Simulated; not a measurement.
Single-point calculation of GdO (part 1 of 2)

The run: single-point calculation of GdO (2 atoms in the cell). Method and program: DFT, PBE, PAW with the program's default frozen-core files, scalar-relativistic, spin-polarised.

The structure derives from an entry of the Crystallography Open Database. It belongs to a series of runs on one base structure; here: total moment held at 1.89 μB, PAW files. Figures and captions count atoms from 1; the log counts them from 0 in places.

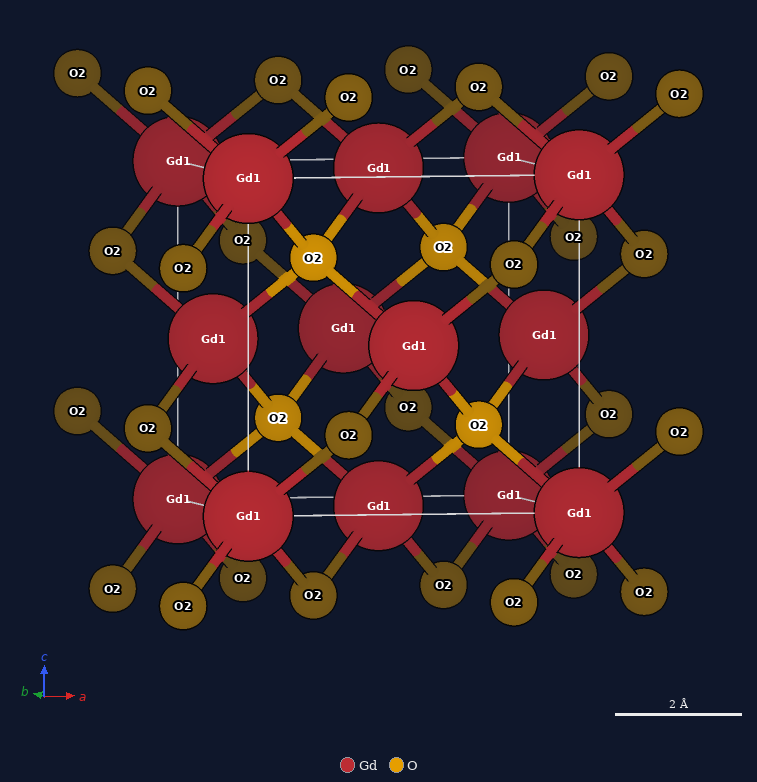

Figure 1. The structure as given in the input (ball-and-stick view of the cell 4 times as large as that of the calculation, set on its symmetry axes, seen at an oblique angle; neighbours outside the cell are drawn fainter; atoms are numbered from 1 in the order of the input).

The input
```yaml
crystal:
  lattice:
    - [0.0, 2.7, 2.7]
    - [2.7, 0.0, 2.7]
    - [2.7, 2.7, 0.0]
  atoms:
    - { symbol: Gd, position: [0.0, 0.0, 0.0], spin: 1.89 }
    - { symbol: O, position: [0.25, 0.25, 0.25] }
magnetization:
  spin_polarized: true
  initial_magnetization: 1.89
  spin_locking: { lock_magnetization: hard }
kpoints:
  mp_grid: { grid: [12, 12, 12] }
scf:
  occupations: { method: fermi_dirac, width: 0.03 }
hamiltonian:
  xc: pbe
  pseudopotentials: { kind: paw }
output:
  forces: true
  stress: true
  eigenvalues: true
```

Launch command:
```bash
dft run input.yaml --threads 1 --pin off --max-ram 3072MiB --backend cpu --events-out ev --progress --plain --runs-dir out
```

Log
```
Warning: where an SCF of this run starts from atoms to list the orders of its open shells, Gd (site 0, from 0) starts with 6.64 μB on its 4f shell, in the place of the 1.89 μB that the deck gives it: an open f shell starts with all that it can hold by Hund's first rule. To start from spheres of the given moment, type scf.initial_density.shell_occupations: []
Warning: output.stress: scf.convergence.dr2_threshold = 1e-7 eV (the SCF's general default) is looser than the 2e-10 eV advised for a printed stress (1e-10 eV for each atom of the cell: 2). What an SCF threshold leaves in a stress goes as its square root, and in the free energy as the threshold itself, and one threshold admits the most on a small cell: of the crystals measured, under no hybrid functional and no lock of the moments, on runs that ended without the residual-converged pass, on stresses that held no estimate of that error, the worst erred by over 100 MPa in a component at 1e-7 eV an atom and by under 5 at 1e-10. Set scf.convergence.dr2_threshold to 2e-10 eV or tighter. The threshold is an SCF's pass mark: one that does not reach it within its budget of iterations ends unconverged, or closes short of it on a stop that the run arms, and scf.convergence.dr2_threshold's page says what that costs each kind of run
band count auto-derived: 19 (N_el = 24.0; filled up to band 13; 17 by the electrons, moments and atoms)
Engine: dft, aarch64-unknown-linux-gnu
Pseudopotentials: kind: paw
Pseudopotential: Gd, paw, valence charge 18, recommended cutoff 420 eV (normal), Gd.paw
Pseudopotential: O, paw, valence charge 6, recommended cutoff 420 eV (normal), O.paw
Functional definition: PBE
  parameter kappa = 0.804
  parameter beta = 0.06672455060314922
  exchange = pbe_x(kappa = kappa, mu = beta*pi^2/3)
  correlation = pbe_c(beta = beta)
Crystal: 2 atoms, lattice volume = 39.366 Å³
Basis set: ecut = 420 eV, 749 PW (Γ), exchange–correlation on 54×54×54 points (8 copies of the dense FFT grid, shifted against one another)
Bands: 19, of which v1, the nominal top of the filled ones, is band 12 counted from 1 (11 counted from 0)
Symmetry: 24 space group operations
Space group: F-43m (ITA 216), of the structure as read, at distance tolerance 3.4e-5 Å
Magnetic group: BNS 216.74 (UNI 1576), of the structure as read, at distance tolerance 3.4e-5 Å
k-points: 72 of 1728 (time reversal used)
Non-local potential: Gd, projectors of the file, l = 0: 3, l = 1: 2, l = 2: 2, l = 3: 3
Non-local potential: O, projectors of the file, l = 0: 2, l = 1: 2, l = 2: 1
PAW form: soft (Blöchl's): semilocal exchange-correlation on the pseudo side does not see the compensation charge
PAW one-centre angular grid: Gd, 590 points (default); XC on 64 Gauss nodes
PAW one-centre angular grid: O, 110 points (default); XC on 64 Gauss nodes
Initial density: superposition of atomic densities (chi_scale 0.1, normalization cell, long waves kept (reshape's long-wave potential 0.00 eV rms))
Starting moments: Σ|m| = 1.89 μB on 1 of 2 sites
Initial wavefunctions: pseudopotential atomic-orbital guess
Functional: x = pbe(κ = 0.804, μ = 0.2195149727645171), c = pbe(β = 0.06672455060314922)
SCF iter   1: F=—  HF=-9899.944608 eV  |F-HF|=—  |Δ(HF+E_count)|=         —  Δρ=3.18e-1 (↑2.77e-1 ↓3.18e-1)  dr2=4.01e0  dr2_m=3.12e1  M=1.890 μB ∫|m|=2.805 μB  β_m=0.30  ethr=3.10e-3  ⟨swp⟩=5.7  Hψ=11853  notcnv=0
preconditioner: auto → Kerker (q_TF=auto, 2.512 Å⁻¹)  [metal: Δε(μ)=0.001 eV  Ē_g=10.430 eV  σ=0.030 eV  W_gap=0.01  n_scr=14 (ndim 8)  ℏωp=27.8 eV  f_vac=0.000  D(μ)=25.57/eV (n_scr^D=868)]
spin=Collinear: Kerker preconditioning applied to the charge; magnetization (m = ρ↑ − ρ↓) channel mixes plain (no charge-response kernel on spin).
SCF iter   2: F=—  HF=-9898.622809 eV  |F-HF|=—  |Δ(HF+E_count)|=    1.32e0  Δρ=2.25e-1 (↑2.01e-1 ↓2.25e-1)  dr2=9.79e-1  dr2_m=1.62e1  M=1.890 μB ∫|m|=2.692 μB  β_m=0.65  ethr=3.10e-3  ⟨swp⟩=3.2  Hψ=6517  notcnv=0
SCF iter   3: F=—  HF=-9898.116527 eV  |F-HF|=—  |Δ(HF+E_count)|=   5.06e-1  Δρ=4.99e-2 (↑4.07e-2 ↓4.99e-2)  dr2=2.89e0  dr2_m=2.80e-2  M=1.890 μB ∫|m|=2.364 μB  β_m=0.54  ethr=3.10e-3  ⟨swp⟩=2.6  Hψ=6718  notcnv=0  defer=54
SCF iter   4: F=—  HF=-9897.546020 eV  |F-HF|=—  |Δ(HF+E_count)|=   5.71e-1  Δρ=6.22e-3 (↑6.02e-3 ↓6.22e-3)  dr2=7.01e-2  dr2_m=4.13e-3  M=1.890 μB ∫|m|=2.323 μB  β_m=0.67  ethr=3.10e-3  ⟨swp⟩=3.0  Hψ=6616  notcnv=0  defer=126
SCF iter   5: F=—  HF=-9897.538795 eV  |F-HF|=—  |Δ(HF+E_count)|=   7.23e-3  Δρ=6.89e-3 (↑3.29e-3 ↓6.89e-3)  dr2=4.89e-2  dr2_m=4.66e-3  M=1.890 μB ∫|m|=2.242 μB  β_m=0.75  ethr=2.92e-4  ⟨swp⟩=2.5  Hψ=5584  notcnv=0  defer=130
SCF iter   6: F=—  HF=-9897.548457 eV  |F-HF|=—  |Δ(HF+E_count)|=         —  Δρ=8.70e-3 (↑8.70e-3 ↓6.35e-3)  dr2=7.93e-3  dr2_m=1.87e-2  M=1.890 μB ∫|m|=2.145 μB  β_m=0.75  ethr=2.04e-4  ⟨swp⟩=2.8  Hψ=5689  notcnv=0  defer=132
Mixer restart at iter 6: flushing history
SCF iter   7: F=—  HF=-9897.570957 eV  |F-HF|=—  |Δ(HF+E_count)|=         —  Δρ=1.26e-2 (↑1.05e-2 ↓1.26e-2)  dr2=5.99e-3  dr2_m=4.78e-2  M=1.890 μB ∫|m|=2.135 μB  β_m=0.75  ethr=3.30e-5  ⟨swp⟩=2.6  Hψ=6433  notcnv=0  defer=126
Mixer restart at iter 7: flushing history
SCF iter   8: F=—  HF=-9897.595594 eV  |F-HF|=—  |Δ(HF+E_count)|=   2.46e-2  Δρ=1.27e-2 (↑1.27e-2 ↓8.07e-3)  dr2=6.97e-3  dr2_m=3.87e-2  M=1.890 μB ∫|m|=2.147 μB  β_m=0.87  ethr=2.50e-5  ⟨swp⟩=3.0  Hψ=5914  notcnv=0  defer=126
SCF iter   9: F=—  HF=-9897.627416 eV  |F-HF|=—  |Δ(HF+E_count)|=   3.18e-2  Δρ=7.18e-3 (↑5.32e-3 ↓7.18e-3)  dr2=2.40e-3  dr2_m=1.38e-2  M=1.890 μB ∫|m|=2.155 μB  β_m=0.25  ethr=2.50e-5  ⟨swp⟩=2.9  Hψ=6536  notcnv=0  defer=126
SCF iter  10: F=—  HF=-9897.631505 eV  |F-HF|=—  |Δ(HF+E_count)|=   4.09e-3  Δρ=3.57e-3 (↑3.57e-3 ↓2.12e-3)  dr2=1.80e-3  dr2_m=2.75e-3  M=1.890 μB ∫|m|=2.167 μB  β_m=0.80  ethr=1.00e-5  ⟨swp⟩=2.4  Hψ=5790  notcnv=0  defer=127
SCF iter  11: F=—  HF=-9897.637593 eV  |F-HF|=—  |Δ(HF+E_count)|=   6.09e-3  Δρ=4.81e-3 (↑4.81e-3 ↓2.37e-3)  dr2=3.68e-3  dr2_m=4.30e-3  M=1.890 μB ∫|m|=2.172 μB  β_m=0.86  ethr=7.48e-6  ⟨swp⟩=2.0  Hψ=5344  notcnv=0  defer=127
SCF iter  12: F=—  HF=-9897.638424 eV  |F-HF|=—  |Δ(HF+E_count)|=   8.31e-4  Δρ=6.17e-3 (↑6.13e-3 ↓6.17e-3)  dr2=1.00e-4  dr2_m=1.36e-2  M=1.890 μB ∫|m|=2.167 μB  β_m=0.41  ethr=7.48e-6  ⟨swp⟩=2.1  Hψ=5442  notcnv=0  defer=127  recentre
SCF iter  13: F=—  HF=-9897.641988 eV  |F-HF|=—  |Δ(HF+E_count)|=   3.56e-3  Δρ=2.11e-3 (↑1.97e-3 ↓2.11e-3)  dr2=9.47e-5  dr2_m=1.48e-3  M=1.890 μB ∫|m|=2.177 μB  β_m=0.97  ethr=4.17e-7  ⟨swp⟩=2.9  Hψ=6882  notcnv=0  defer=127
SCF iter  14: F=—  HF=-9897.642066 eV  |F-HF|=—  |Δ(HF+E_count)|=   7.82e-5  Δρ=9.77e-4 (↑5.04e-4 ↓9.77e-4)  dr2=1.02e-4  dr2_m=1.87e-4  M=1.890 μB ∫|m|=2.176 μB  β_m=0.98  ethr=3.94e-7  ⟨swp⟩=2.1  Hψ=5218  notcnv=0  defer=125
SCF iter  15: F=—  HF=-9897.642309 eV  |F-HF|=—  |Δ(HF+E_count)|=   2.43e-4  Δρ=6.36e-4 (↑5.40e-4 ↓6.36e-4)  dr2=1.09e-5  dr2_m=1.23e-4  M=1.890 μB ∫|m|=2.175 μB  β_m=0.99  ethr=3.94e-7  ⟨swp⟩=2.0  Hψ=5113  notcnv=0  defer=125
SCF iter  16: F=—  HF=-9897.642349 eV  |F-HF|=—  |Δ(HF+E_count)|=   3.97e-5  Δρ=1.16e-4 (↑1.16e-4 ↓6.93e-5)  dr2=1.04e-6  dr2_m=3.06e-6  M=1.890 μB ∫|m|=2.176 μB  β_m=1.00  ethr=4.54e-8  ⟨swp⟩=2.1  Hψ=4655  notcnv=0  defer=125
SCF iter  17: F=—  HF=-9897.642352 eV  |F-HF|=—  |Δ(HF+E_count)|=         —  Δρ=2.02e-5 (↑2.02e-5 ↓9.94e-6)  dr2=1.75e-7  dr2_m=6.52e-8  M=1.890 μB ∫|m|=2.176 μB  β_m=1.00  ethr=4.33e-9  ⟨swp⟩=2.1  Hψ=4540  notcnv=0  defer=125
Mixer restart at iter 17: flushing history
SCF iter  18: F=—  HF=-9909.741133 eV  |F-HF|=—  |Δ(HF+E_count)|=         —  Δρ=3.60e-1 (↑3.60e-1 ↓3.42e-1)  dr2=8.94e0  dr2_m=4.31e1  M=1.890 μB ∫|m|=9.144 μB  β_m=1.00  ethr=2.08e-4  ⟨swp⟩=5.5  Hψ=7760  notcnv=0  defer=129
Mixer restart at iter 18: flushing history
SCF iter  19: F=—  HF=-9903.656944 eV  |F-HF|=—  |Δ(HF+E_count)|=    6.08e0  Δρ=3.24e-1 (↑3.24e-1 ↓2.54e-1)  dr2=2.32e1  dr2_m=2.45e1  M=1.890 μB ∫|m|=3.347 μB  β_m=1.00  ethr=2.08e-4  ⟨swp⟩=4.7  Hψ=10756  notcnv=0  defer=69
SCF iter  20: F=—  HF=-9903.749140 eV  |F-HF|=—  |Δ(HF+E_count)|=   9.22e-2  Δρ=1.73e-1 (↑1.49e-1 ↓1.73e-1)  dr2=3.12e1  dr2_m=1.71e-1  M=1.890 μB ∫|m|=2.862 μB  β_m=0.93  ethr=2.08e-4  ⟨swp⟩=5.4  Hψ=12057  notcnv=0  defer=4
SCF iter  21: F=—  HF=-9900.719046 eV  |F-HF|=—  |Δ(HF+E_count)|=    3.03e0  Δρ=1.01e-1 (↑1.01e-1 ↓9.09e-2)  dr2=1.24e1  dr2_m=1.18e-1  M=1.890 μB ∫|m|=2.660 μB  β_m=0.78  ethr=2.08e-4  ⟨swp⟩=4.4  Hψ=11071  notcnv=0  defer=115
SCF iter  22: F=—  HF=-9898.442707 eV  |F-HF|=—  |Δ(HF+E_count)|=    2.28e0  Δρ=5.31e-2 (↑5.31e-2 ↓5.28e-2)  dr2=3.94e0  dr2_m=7.87e-2  M=1.890 μB ∫|m|=2.514 μB  β_m=0.61  ethr=2.08e-4  ⟨swp⟩=4.7  Hψ=8589  notcnv=0  defer=147
SCF iter  23: F=—  HF=-9897.633466 eV  |F-HF|=—  |Δ(HF+E_count)|=   8.09e-1  Δρ=1.86e-2 (↑1.68e-2 ↓1.86e-2)  dr2=5.80e-1  dr2_m=2.09e-2  M=1.890 μB ∫|m|=2.487 μB  β_m=0.80  ethr=2.08e-4  ⟨swp⟩=3.2  Hψ=7144  notcnv=0  defer=140
SCF iter  24: F=—  HF=-9897.574419 eV  |F-HF|=—  |Δ(HF+E_count)|=   5.90e-2  Δρ=1.00e-2 (↑1.00e-2 ↓9.44e-3)  dr2=2.03e-1  dr2_m=2.71e-3  M=1.890 μB ∫|m|=2.234 μB  β_m=0.74  ethr=2.08e-4  ⟨swp⟩=3.2  Hψ=7189  notcnv=0  defer=131
SCF iter  25: F=—  HF=-9897.543466 eV  |F-HF|=—  |Δ(HF+E_count)|=   3.10e-2  Δρ=7.10e-3 (↑4.29e-3 ↓7.10e-3)  dr2=4.22e-2  dr2_m=5.84e-3  M=1.890 μB ∫|m|=2.213 μB  β_m=0.87  ethr=2.08e-4  ⟨swp⟩=2.1  Hψ=4591  notcnv=0  defer=128
SCF iter  26: F=—  HF=-9897.585770 eV  |F-HF|=—  |Δ(HF+E_count)|=         —  Δρ=1.09e-2 (↑1.09e-2 ↓9.61e-3)  dr2=1.11e-2  dr2_m=3.65e-2  M=1.890 μB ∫|m|=2.147 μB  β_m=0.87  ethr=1.76e-4  ⟨swp⟩=3.0  Hψ=5783  notcnv=0  defer=128
Mixer restart at iter 26: flushing history
SCF iter  27: F=—  HF=-9897.608596 eV  |F-HF|=—  |Δ(HF+E_count)|=   2.28e-2  Δρ=9.85e-3 (↑9.85e-3 ↓6.10e-3)  dr2=1.07e-2  dr2_m=2.08e-2  M=1.890 μB ∫|m|=2.157 μB  β_m=0.93  ethr=4.62e-5  ⟨swp⟩=2.7  Hψ=6032  notcnv=0  defer=119
SCF iter  28: F=—  HF=-9897.632079 eV  |F-HF|=—  |Δ(HF+E_count)|=   2.35e-2  Δρ=5.06e-3 (↑5.06e-3 ↓3.68e-3)  dr2=1.05e-2  dr2_m=4.61e-3  M=1.890 μB ∫|m|=2.169 μB  β_m=0.84  ethr=4.45e-5  ⟨swp⟩=3.0  Hψ=5836  notcnv=0  defer=119
SCF iter  29: F=—  HF=-9897.640291 eV  |F-HF|=—  |Δ(HF+E_count)|=   8.21e-3  Δρ=3.03e-3 (↑1.37e-3 ↓3.03e-3)  dr2=9.32e-3  dr2_m=2.64e-4  M=1.890 μB ∫|m|=2.180 μB  β_m=0.98  ethr=4.36e-5  ⟨swp⟩=2.1  Hψ=6156  notcnv=0  defer=124
SCF iter  30: F=—  HF=-9897.642550 eV  |F-HF|=—  |Δ(HF+E_count)|=   2.26e-3  Δρ=1.64e-3 (↑1.64e-3 ↓1.52e-3)  dr2=3.23e-3  dr2_m=5.00e-5  M=1.890 μB ∫|m|=2.176 μB  β_m=0.92  ethr=3.88e-5  ⟨swp⟩=2.6  Hψ=5691  notcnv=0  defer=124
SCF iter  31: F=—  HF=-9897.641618 eV  |F-HF|=—  |Δ(HF+E_count)|=   9.32e-4  Δρ=2.63e-3 (↑2.63e-3 ↓2.29e-3)  dr2=2.86e-4  dr2_m=2.16e-3  M=1.890 μB ∫|m|=2.173 μB  β_m=0.47  ethr=1.35e-5  ⟨swp⟩=2.1  Hψ=4713  notcnv=0  defer=124
SCF iter  32: F=—  HF=-9897.642239 eV  |F-HF|=—  |Δ(HF+E_count)|=   6.22e-4  Δρ=1.20e-3 (↑9.34e-4 ↓1.20e-3)  dr2=1.59e-4  dr2_m=3.73e-4  M=1.890 μB ∫|m|=2.176 μB  β_m=0.96  ethr=1.19e-6  ⟨swp⟩=2.1  Hψ=5401  notcnv=0  defer=124
SCF iter  33: F=—  HF=-9897.641290 eV  |F-HF|=—  |Δ(HF+E_count)|=   9.50e-4  Δρ=2.54e-3 (↑2.54e-3 ↓2.03e-3)  dr2=8.29e-5  dr2_m=1.88e-3  M=1.890 μB ∫|m|=2.181 μB  β_m=0.88  ethr=6.63e-7  ⟨swp⟩=2.1  Hψ=6386  notcnv=0  defer=126  recentre
SCF iter  34: F=—  HF=-9897.642336 eV  |F-HF|=—  |Δ(HF+E_count)|=   1.05e-3  Δρ=1.97e-4 (↑1.97e-4 ↓1.30e-4)  dr2=1.06e-5  dr2_m=8.56e-6  M=1.890 μB ∫|m|=2.176 μB  β_m=0.94  ethr=3.45e-7  ⟨swp⟩=3.1  Hψ=6102  notcnv=0  defer=124
SCF iter  35: F=—  HF=-9897.642348 eV  |F-HF|=—  |Δ(HF+E_count)|=   1.18e-5  Δρ=1.16e-4 (↑1.16e-4 ↓7.82e-5)  dr2=6.96e-7  dr2_m=3.35e-6  M=1.890 μB ∫|m|=2.176 μB  β_m=0.97  ethr=4.41e-8  ⟨swp⟩=2.1  Hψ=4923  notcnv=0  defer=123
SCF iter  36: F=—  HF=-9897.642351 eV  |F-HF|=—  |Δ(HF+E_count)|=         —  Δρ=4.64e-5 (↑4.64e-5 ↓2.23e-5)  dr2=2.39e-7  dr2_m=4.20e-7  M=1.890 μB ∫|m|=2.176 μB  ethr=2.90e-9  ⟨swp⟩=2.1  Hψ=4540  notcnv=0  defer=124
Mixer restart at iter 36: flushing history
SCF iter  37: F=—  HF=-9897.642352 eV  |F-HF|=—  |Δ(HF+E_count)|=         —  Δρ=1.95e-5 (↑1.95e-5 ↓9.99e-6)  dr2=1.67e-7  dr2_m=6.17e-8  M=1.890 μB ∫|m|=2.176 μB  β_m=0.97  ethr=7.29e-10  ⟨swp⟩=6.0  Hψ=12062  notcnv=0  defer=124
SCF iter  38: F=—  HF=-9897.642352 eV  |F-HF|=—  |Δ(HF+E_count)|=   1.87e-7  Δρ=7.50e-6 (↑4.70e-6 ↓7.50e-6)  dr2=5.14e-8  dr2_m=1.73e-9  M=1.890 μB ∫|m|=2.176 μB  β_m=0.93  ethr=6.98e-10  ⟨swp⟩=2.0  Hψ=5585  notcnv=0  defer=124
SCF iter  39: F=—  HF=-9897.642352 eV  |F-HF|=—  |Δ(HF+E_count)|=   2.95e-9  Δρ=1.28e-5 (↑1.28e-5 ↓3.63e-6)  dr2=1.08e-7  dr2_m=9.20e-9  M=1.890 μB ∫|m|=2.176 μB  β_m=0.78  ethr=2.14e-10  ⟨swp⟩=2.0  Hψ=4653  notcnv=0  defer=124
SCF iter  40: F=—  HF=-9897.642352 eV  |F-HF|=—  |Δ(HF+E_count)|=   1.38e-9  Δρ=3.72e-6 (↑3.72e-6 ↓2.19e-6)  dr2=1.67e-8  dr2_m=4.26e-10  M=1.890 μB ∫|m|=2.176 μB  β_m=0.85  ethr=2.14e-10  ⟨swp⟩=2.0  Hψ=4643  notcnv=0  defer=124
SCF iter  41: F=-9897.642352 eV  HF=-9897.642352 eV  |F-HF|=3.77e-8  |Δ(HF+E_count)|=   6.08e-9  Δρ=8.25e-6 (↑8.25e-6 ↓1.72e-6)  dr2=3.87e-8  dr2_m=4.55e-9  M=1.890 μB ∫|m|=2.176 μB  ethr=6.96e-11  ⟨swp⟩=4.0  Hψ=10134  notcnv=0
SCF 1 converged in 41 iterations: F = -9897.642352 eV  dr2 = 3.87e-8
  greatest PAW one-centre occupation: 0.994 electrons in one spin orbital (limit 2), on the Gd atom at site 0 (counted from 0), in its partial waves of l = 0
Symmetry: 12 space group operations
k-points: 98 of 1728 (time reversal used)
Initial density: read from a saved state, or passed on in memory by an earlier SCF of this step, an earlier step, the calling program or the single point that the run made first
Starting moments: Σ|m| = 1.89 μB on 1 of 2 sites; this step starts from the density that it was given
Initial wavefunctions: those read from a saved state, or passed on in memory by an earlier step or the calling program
iter 1 solved again at ethr=1.61e-10 eV; its pass at ethr=4.17e-6 eV (dr2=3.87e-8 eV) is discarded
```

The run behind this (2 atoms in its input) took 13 min on one thread of Arm Neoverse V1, with a peak memory of 1.5 GiB. The host was shared, so the time is rough. The program was a development build.
